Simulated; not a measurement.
**Formation energy and levels of the substitutional impurity B_Ca in CaO (Fm-3m)**

Charge states of B_Ca in CaO (Fm-3m), set against the band edges. Model: a cell of 54 host atoms with 1 Ca taken out and 1 B put in.

Calculated with an electronic-structure code; place-levels on r2SCAN runs: charge-transition levels and formation energies with image-charge correction and potential alignment at the atomic sites; PAW set soft_1.

**1. The starting structure**

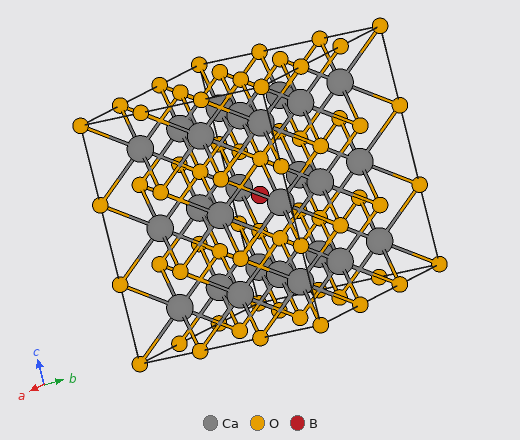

The starting structure, seen slightly off an axis (calcium grey, oxygen orange, boron red). Bonds to atoms that aren't drawn are left out. Some periodic images of atoms are drawn too.

The cell holds 54 atoms: 26 Ca, 27 O and 1 B. Its edges and angles: a = 10.173 Å, b = 10.173 Å, c = 10.173 Å, α = 60.0°, β = 60.0°, γ = 60.0°. It derives from CaO (space group Fm-3m). Nearest the centre at fractional (0.667, 0.667, 0.333): B51 at 0.00 Å, O28 at 2.40 Å, O44 at 2.40 Å, O32 at 2.40 Å, O34 at 2.40 Å, O46 at 2.40 Å, O50 at 2.40 Å, Ca21 at 3.39 Å.

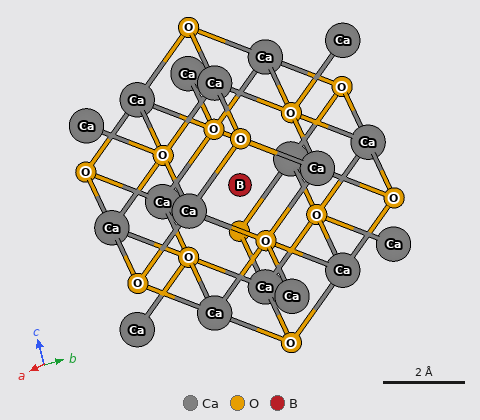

The atoms within 5 Å of the centre.

As a file:

```xyz
54
Lattice="0.0000 7.1931 7.1931 7.1931 0.0000 7.1931 7.1931 7.1931 0.0000" Properties=species:S:1:pos:R:3 pbc="T T T"
Ca    0.0000    0.0000    0.0000
O     2.3977    2.3977    2.3977
Ca    2.3977    2.3977    0.0000
O     4.7954    4.7954    2.3977
Ca    4.7954    4.7954    0.0000
O     7.1931    7.1931    2.3977
Ca    2.3977    0.0000    2.3977
O     4.7954    2.3977    4.7954
Ca    4.7954    2.3977    2.3977
O     7.1931    4.7954    4.7954
Ca    7.1931    4.7954    2.3977
O     9.5908    7.1931    4.7954
Ca    4.7954    0.0000    4.7954
O     7.1931    2.3977    7.1931
Ca    7.1931    2.3977    4.7954
O     9.5908    4.7954    7.1931
Ca    9.5908    4.7954    4.7954
O    11.9885    7.1931    7.1931
Ca    0.0000    2.3977    2.3977
O     2.3977    4.7954    4.7954
Ca    2.3977    4.7954    2.3977
O     4.7954    7.1931    4.7954
Ca    4.7954    7.1931    2.3977
O     7.1931    9.5908    4.7954
Ca    2.3977    2.3977    4.7954
O     4.7954    4.7954    7.1931
Ca    4.7954    4.7954    4.7954
O     7.1931    7.1931    7.1931
Ca    7.1931    7.1931    4.7954
O     9.5908    9.5908    7.1931
Ca    4.7954    2.3977    7.1931
O     7.1931    4.7954    9.5908
Ca    7.1931    4.7954    7.1931
O     9.5908    7.1931    9.5908
Ca    9.5908    7.1931    7.1931
O    11.9885    9.5908    9.5908
Ca    0.0000    4.7954    4.7954
O     2.3977    7.1931    7.1931
Ca    2.3977    7.1931    4.7954
O     4.7954    9.5908    7.1931
Ca    4.7954    9.5908    4.7954
O     7.1931   11.9885    7.1931
Ca    2.3977    4.7954    7.1931
O     4.7954    7.1931    9.5908
Ca    4.7954    7.1931    7.1931
O     7.1931    9.5908    9.5908
Ca    7.1931    9.5908    7.1931
O     9.5908   11.9885    9.5908
Ca    4.7954    4.7954    9.5908
O     7.1931    7.1931   11.9885
B     7.1931    7.1931    9.5908
O     9.5908    9.5908   11.9885
Ca    9.5908    9.5908    9.5908
O    11.9885   11.9885   11.9885
```

Known beforehand: the electronic dielectric constant, 3.85, and the static one, 16.67, computed on the host (DFPT, PBEsol, on the r2SCAN cell), and a cell off the functional's own equilibrium shifts the ionic part.

The cell's shortest repeat is 10.2 Å.

**2. Charge states**

Levels follow from differences of total energies between charge states, each relaxed by itself.

Random displacements of about 0.05 Å break the site symmetry at the start, so that the relaxation can reach a distorted minimum if there is one. Forces are taken at one point at (¼, ¼, ¼). The cell holds 1 electron more than the neutral one, with a uniform background that keeps it neutral on the whole.

The sampling was tested on the host first: at the k-points planned (1x1x1 shifted 0.25 0.25 0.25) its energy lies 0.005 eV an atom from the dense-mesh value, under the bound of 0.02 eV set for this test; that bounds the host's error, not the defect's.

One of the inputs; charge, spin and start change from state to state.

The input, qm1.relax/input.yaml:

```yaml
crystal:
  lattice:
    - [0.0, 2.39769239, 2.39769239]
    - [2.39769239, 0.0, 2.39769239]
    - [2.39769239, 2.39769239, 0.0]
  atoms:
    - { symbol: Ca, position: [0.0, 0.0, 0.0] }
    - { symbol: O, position: [0.5, 0.5, 0.5] }
  supercell: [3, 3, 3]
  defects: [{ substitution: { at: 50, symbol: B } }]
total_charge: -1
basis:
  ecutwfc: 500
  xc_grid: 2
hamiltonian:
  xc: r2scan
  pseudopotentials: { kind: paw, paw: { folder: soft_1 } }
kpoints:
  mp_grid: { grid: [1, 1, 1], shift: [0.25, 0.25, 0.25] }
scf:
  occupations: { method: fixed }
  max_iter: 80
output:
  forces: true
  charged_corrections: { epsilon: 3.85, static_epsilon: 16.67 }
relax:
  f_tol: 0.02
  max_steps: 80
  random_displacement: { amplitude: 0.05, seed: 6534 }
checkpoint:
  write: "../qm1.relax.run"
  compress: false
  write_wavefunctions: true
  write_every: 100000
```

On the command line:

```console
dft run input.yaml --threads 4 --pin off --max-ram 7536MiB --backend cpu --events-out ev --progress --plain --runs-dir out
```

The relaxed structure is kept and the sampling changed to a 2×2×2 shifted mesh.

The run of this state that the levels use, under r2SCAN:

The input, qm1.point/input.yaml:

```yaml
crystal:
  checkpoint: "../qm1.relax.run"
  host: checkpoint
total_charge: -1
basis:
  ecutwfc: 500
  xc_grid: 2
hamiltonian:
  xc: r2scan
  pseudopotentials: { kind: paw, paw: { folder: soft_1 } }
kpoints:
  mp_grid: { grid: [2, 2, 2], shift: [0.5, 0.5, 0.5] }
scf:
  occupations: { method: fermi_dirac, width: 0.01 }
  max_iter: 80
output:
  forces: true
  eigenvalues: true
  charged_corrections:
    epsilon: 3.85
    static_epsilon: 16.67
    defect_position: [0.666667, 0.666667, 0.333333]
  eigenstates: { localisation: true }
  populations: true
  band_densities: [{ bands: [v1, v1] }, { bands: [c1, c1] }]
  write_density: true
  write_potential: true
  volumetric_format: npy
  elf: true
checkpoint:
  read: "../qm1.relax.run"
  write: "../qm1.point.run"
  compress: false
  write_wavefunctions: false
  write_every: 100000
```

Relaxations under r2SCAN at one point at (¼, ¼, ¼); times on 4 threads of Arm Neoverse V1, shared host:

```tsv
charge	moment (μB)	occupations	outcome	steps	largest displacement against the far atoms (Å)	time
−1	0	fixed	converged	14	1.00	3.3 min
0	1	fixed	converged	12	0.89	6.9 min
+1	0	fixed	converged	11	1.12	2.8 min
```

Single points under r2SCAN at a 2×2×2 shifted mesh; times on 4 threads of Arm Neoverse V1, shared host:

```tsv
charge	moment (μB)	occupations	outcome	time
−1	0	fermi-dirac	converged	99 s
0	1	fermi-dirac	converged	3.8 min
+1	0	fermi-dirac	converged	94 s
```

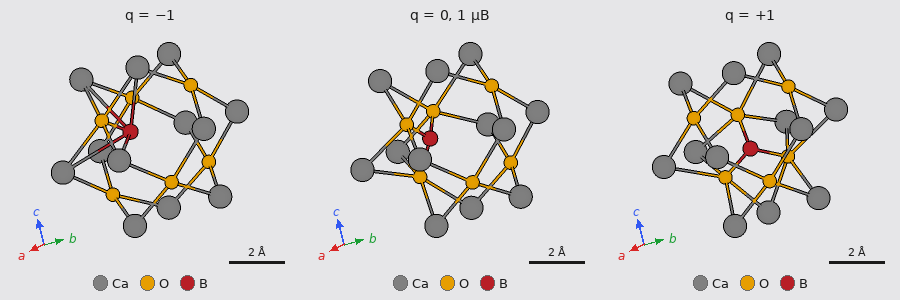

The structures near the centre after relaxation with r2SCAN, by charge.

Distances (Å) from B51 to the nearest atoms after relaxation with r2SCAN:

```tsv
charge	moment (μB)	1.	2.	3.	4.	5.	6.
−1	0	O 1.30	O 2.82	O 2.82	O 2.82	O 2.82	Ca 2.89
0	1	O 1.52	O 1.52	O 1.52	Ca 2.80	Ca 2.80	Ca 2.80
+1	0	O 1.41	O 1.41	O 1.41	Ca 2.71	Ca 2.71	Ca 2.71
```

**3. Placing the levels, r2SCAN**

A charged cell interacts with its images and the background, and its potential has another zero than the host's. place-levels removes the first by a point-charge model, screened by the static dielectric constant since the ions have relaxed around the charge, and the second by comparing potentials at atoms far from the defect.

The host is a run of the defect-free crystal in the same cutoffs, grids and k-points, so that basis and sampling errors cancel in part in the differences. The host is run in a cell of 2 atoms on a matching mesh. Its band edges are searched through the zone by a band path, so the gap is smaller than, or equal to, that on the mesh. Chemical potentials are energies per atom of Ca (fcc) and B (alpha-rhombohedral (B12)), run with the same functional and cutoff.

The input, levels.point.yaml:

```yaml
host:
  run: host.point.run
states: [qm1.point.run, q0_M1.point.run, qp1.point.run]
geometry_from:
  qm1.point.run: qm1.relax.run
  q0_M1.point.run: q0_M1.relax.run
  qp1.point.run: qp1.relax.run
chemical_potentials:
  Ca:
    energy: -1821.671293
    dataset: <sha256 of the dataset>
  B:
    energy: -156.554104
    dataset: <sha256 of the dataset>
epsilon: 3.85
static_epsilon: 16.67
vertical:
  - { from: qm1.point.run, to: qm1.point_neutral.run }
  - { from: qp1.point.run, to: qp1.point_neutral.run }
```

On the command line:

```console
dft place-levels levels.point.yaml -- --threads 4 --pin off --max-ram 7536MiB
```

Numbers of over 12 decimals in the logs are rounded to 6 here.

The log of the run:

```text
[... repeated set-up lines and file paths are left out, and long positions are rounded to six places ...]
(+1/0) 4.792 eV above the valence edge, in the conduction band; not on the lower envelope
(0/-1) 3.596 eV above the valence edge, 0.601 eV under the conduction edge; not on the lower envelope
(+1/-1) 4.194 eV above the valence edge, 0.003 eV under the conduction edge: charges between them are lowest nowhere
formation energy of charge +1: +1.237 eV with the Fermi level at the valence edge
formation energy of charge 0: +6.029 eV with the Fermi level at the valence edge
formation energy of charge -1: +9.625 eV with the Fermi level at the valence edge
vertical -1 to 0: no energy, since no alignment is typed
  the change from vertical[0].from (qm1.point.run) to vertical[0].to (qm1.point_neutral.run): by its potential at epsilon 3.85 it stands at 0.713 0.622 0.379, with an rms radius of about 1.9 Å (1.1 1.1 1.1 Å across the planes of the cell's vectors); [...]
vertical +1 to 0: no energy, since no alignment is typed
  the change from vertical[1].from (qp1.point.run) to vertical[1].to (qp1.point_neutral.run): by its potential at epsilon 3.85 it stands at 0.216 0.216 0.882, with an rms radius of about 5.1 Å (2.9 2.9 2.9 Å across the planes of the cell's vectors); [...]
  edges by r2scan, gap 4.197 eV; the host is sampled to repeats of 20.35 Å
  the defect's cells are sampled to repeats of 20.35 Å, like sampling
  charge +1: -62981.6137 eV with its correction of -0.124 eV, at epsilon 16.67, aligned at sites: -0.2615 eV, mean over 21 atomic sites at or beyond 5.09 Å from the defect at [0.6667, 0.6667, 0.3333], with +0.000000 for the charge's moments and without [...]
  charge 0: +0.000 eV for its dipole among its images, +0.243 omitted
  charge -1: -62958.3514 eV with its correction of +0.403 eV, at epsilon 16.67, aligned at sites: -0.2657 eV, mean over 21 atomic sites at or beyond 5.09 Å from the defect at [0.6667, 0.6667, 0.3333], with -0.000000 for the charge's moments and without [...]
  of states[2] (qp1.point.run): how wide its charge is, is not read beside other atoms or cores, and a band state would take no correction. [...]
  of states[1] (q0_M1.point.run): its alignment with the host at atomic sites is doubtful: the cell is too small to show whether the defect's potential has decayed: take a larger one; [...]
  of states[0] (qm1.point.run): its alignment with the host at atomic sites is doubtful: the cell is too small to show whether the defect's potential has decayed: take a larger one
  of vertical[0].to (qm1.point_neutral.run): stability_check_not_made
  of vertical[1].from (qp1.point.run): it parts from the run at its places by a charge that spreads by about 2.9 Å along one vector (1.4 Å or more is wide), by its potential at epsilon 3.85, taken for that of held ions (one typed too small widens it), where [...]
  vertical[1].to (qp1.point_neutral.run): levels filled in part (TS 0.004 eV): its energy is of no whole electron's
  of vertical[1].to (qp1.point_neutral.run): its moments are held at its close (magnetization.spin_locking), by a field of 0.077 eV a Bohr magneton, and its energy and levels are of the state that this holds: a run that lets them go can end lower; [...]
```

Run time: 0.32 s. Hardware: 4 threads of Arm Neoverse V1, shared host.

Levels between the charges placed, in eV above the valence top:

```tsv
	gap (eV)	(+1/0)	(0/−1)
r2SCAN	4.20	4.79	3.60
```

Corrections by state:

```tsv
charge	moment (μB)	image terms and alignment (eV)	band filling (eV)	ε used	over the lowest of its charge, as the program ranks them, band filling apart (eV)
+1	0.0	-0.124	-	16.67	0.000
0	1.0	0.000	-	-	0.000
−1	0.0	0.403	-	16.67	0.000
```

The charged structures listed were also run neutral, and place-levels reads from each pair, by the potential or the spins, how wide the charge is by which they differ; that can be the carrier of either run.

```tsv
charge	rms radius (Å)	spread where it is widest against the cell (Å)	wide from (Å)	reading
+1	5.1	2.95	1.44	wide
−1	1.9	1.09	1.44	narrow
```

The neutral runs of these pairs need not share the spin of the lowest neutral state, and very wide values only mean spread over the cell.

From the program's caveats on the states, each cut to its opening words:

- charge +1: how wide its charge is, is not read beside other atoms or cores, and a band state would take no correction
- charge +1, 0 (1 μB), −1: its alignment with the host at atomic sites is doubtful: the cell is too small to show whether the defect's potential has decayed: take a larger one
- charge 0 (1 μB): the far atoms show a dipole or second moment of the defect's charge, for which the correction takes or leaves out 0.243 eV: further moments aren't read, and [...]
- charge 0 (1 μB): flagged: stability check not made

The host's formation energy from the elements is -3.216 eV per atom; it sets how far the chemical potentials can move.

Limit set by the element alone; other compounds of these elements are not counted. Chemical potentials from the elements' reference states: Ca 0.00 eV, O -6.43 eV, B 0.00 eV. Formation energy by charge state (Ca-rich; gap 4.20 eV):

```tsv
charge	at valence top (eV)	at conduction bottom (eV)	correction included (eV)
+1	1.24	5.43	-0.12
0	6.03	6.03	0.00
−1	9.63	5.43	0.40
```

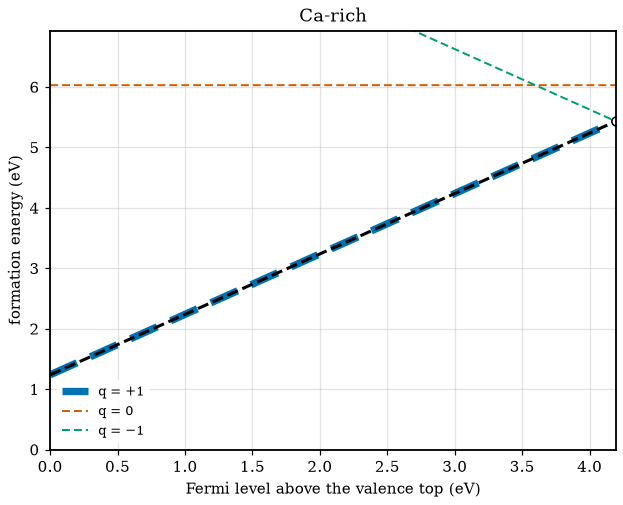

Formation energy against Fermi level; the thick line follows the lowest charge state and circles mark the transition levels.

Limit set by the element alone; other compounds of these elements are not counted. Chemical potentials from the elements' reference states: O 0.00 eV, Ca -6.43 eV, B 0.00 eV. Formation energies (O-rich), with the Fermi level at the valence top and at the conduction bottom (gap 4.20 eV):

```tsv
charge	at valence top (eV)	at conduction bottom (eV)	correction included (eV)
+1	-5.20	-1.00	-0.12
0	-0.40	-0.40	0.00
−1	3.19	-1.00	0.40
```

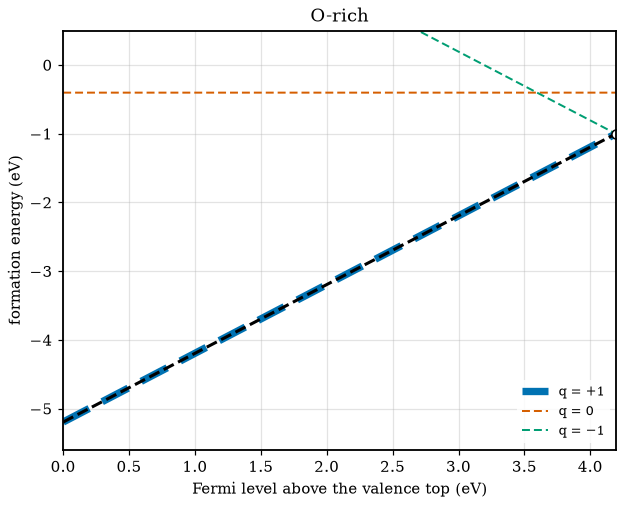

Formation energy against Fermi level; the thick line follows the lowest charge state and circles mark the transition levels.

The charge transition levels (eV, zero at the valence-band top of the host):

```tsv
	conduction bottom	valence top
B_Ca	4.20	0.00
```

```tsv
	level	energy (eV)
B_Ca	(+1/−1)	4.19
```

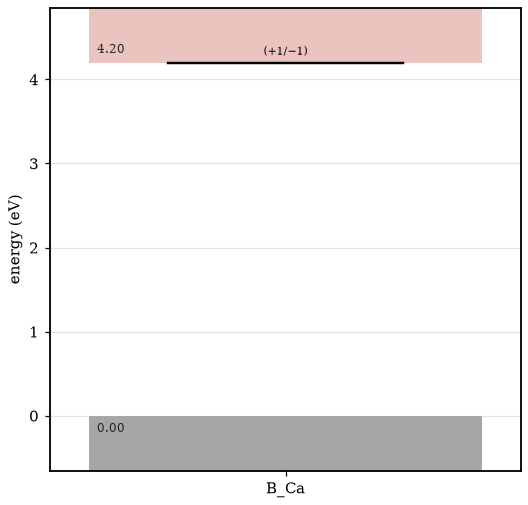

Charge transition levels. Shaded: valence and conduction bands.

**4. Effect of the sampling**

The relaxations' own energies give the levels at their sampling, for comparison.

The input, levels.relax_mesh.yaml:

```yaml
host:
  run: host.relax.run
states: [qm1.relax.run, q0_M1.relax.run, qp1.relax.run]
chemical_potentials:
  Ca:
    energy: -1821.671293
    dataset: <sha256 of the dataset>
  B:
    energy: -156.554104
    dataset: <sha256 of the dataset>
```

On the command line:

```console
dft place-levels levels.relax_mesh.yaml -- --threads 4 --pin off --max-ram 7536MiB
```

The log of the run:

```text
(+1/0) 4.756 eV above the valence edge, in the conduction band; not on the lower envelope
[...]
(+1/-1) 4.193 eV above the valence edge, in the conduction band: charges between them are lowest nowhere
formation energy of charge +1: +1.184 eV with the Fermi level at the valence edge
formation energy of charge 0: +5.939 eV with the Fermi level at the valence edge
formation energy of charge -1: +9.570 eV with the Fermi level at the valence edge
  edges by r2scan, gap 4.183 eV; the host is sampled to repeats of 10.17 Å
[... the lines on each state left out ...]
```

Elapsed: 0.11 s, on 4 threads.

Levels between neighbouring charges, in eV above the valence top:

```tsv
	gap (eV)	(+1/0)	(0/−1)
one point at (¼, ¼, ¼)	4.18	4.76	3.63
a 2×2×2 shifted mesh	4.20	4.79	3.60
```

Going from one point at (¼, ¼, ¼) to a 2×2×2 shifted mesh moves the levels that carry no band-filling term by up to 0.04 eV and formation energies against the elements by up to 0.09 eV.

**5. What came out**

| Item | Value |
| --- | --- |
| gap of the host | 4.20 eV (r2SCAN) |
| level (plus 1/0) | 4.79 eV above the valence top, past the conduction bottom, not a change between lowest states |
| level (0/minus 1) | 3.60 eV above the valence top, not a change between lowest states |
| lowest of the charges placed, just above the valence top (0.02 eV) | +1 |
| lowest of the charges placed, just below the conduction bottom (0.02 eV) | +1 |
| lowest formation energy at mid-gap of the charges run, Ca-rich | 3.34 eV |
| lowest formation energy at mid-gap of the charges run, O-rich | -3.10 eV |
| standing of these levels | doubtful, see below |

**Reading.** Of the charges placed (−1, 0 and +1), +1 is the lowest from 0.02 eV above the valence top to 0.02 eV below the conduction bottom, a gap of 4.20 eV. A neutral run at a charged structure lies 0.32 eV below the neutral state placed. Unless it holds a band carrier, charge 0 isn't at its lowest here, and with that energy the steps would read (+1/0) 4.48 eV and (0/−1) 3.91 eV, which can change which charges are lowest. Charges above +1 were not placed, so these runs say nothing of levels that involve them. States placed: +1 at 0 μB; 0 at 1 μB; −1 at 0 μB. Other spin states or structures, where not listed, weren't placed. At charge −1, 0 and +1 the atom put in ends up to 1.1 Å from its starting place, so the name tells the start alone and the levels can join different sites. B is taken at its element; compounds, which aren't counted here, bound the chemical potentials and would shift these formation energies. The lowest formation energy (O-rich) is negative across the gap, so the defect would form by itself: these chemical potentials lie beyond what competing compounds allow, or the host is unstable against it. Going from one point at (¼, ¼, ¼) to a 2×2×2 shifted mesh moves the levels that carry no band-filling term by up to 0.04 eV and formation energies against the elements by up to 0.09 eV. The program doubts the alignment of potentials for at least one state, a sign that the cell is small. Limits: r2SCAN makes the gap too small and tends to spread out bound carriers; where a gas molecule sets a chemical potential or the host's formation energy, its binding is uncorrected; force components of up to 0.12 eV/Å remain in a run at the final settings.

[Logs are printed without paths, hosts, clocks, repeated set-up lines and the standing remarks that a program may print on its own settings, such as how far it seeks lower states.]

[Hosts, paths, dates, database ids (printed as entryN), source tags and the programs' standing remarks are cut or masked in the printed files.]

[Where a table of states has a column of steps, it counts the stored structures, which are thinned; the runs took as many ionic steps or more.]

[A defect's name tells the site on which it was built; relaxed atoms can leave that site.]

[For some hosts the program warned that the k-mesh of the response run may be too coarse for force constants and the static dielectric constant; such warnings are not shown here.]
